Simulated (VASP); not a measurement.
# Atomic motion in the optical modes of FeGe

FeGe (space group P6/mmm, No. 191); a = 5.009 Å and c = 4.140 Å. Drawn is one of the zone-centre modes. The arrows give direction and relative size of each atom's displacement. Modes computed with LDA+U in VASP (8 × 8 × 10 k-points), at the computed lattice constants.

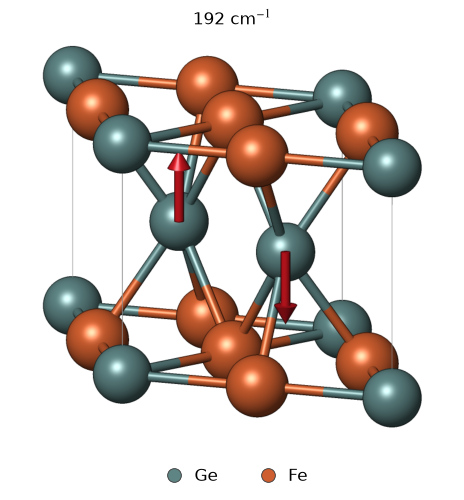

The mode at 192 cm⁻¹: only Ge atoms move.

The run is spin-polarised.

The run (VASP, finite displacements, LDA+U, spin-polarised, FeGe, 6 atoms, k-mesh 8×8×10, cutoff 450 eV) took 15 min on 4 MPI ranks of Intel Xeon 6975P-C (Granite Rapids), shared host.
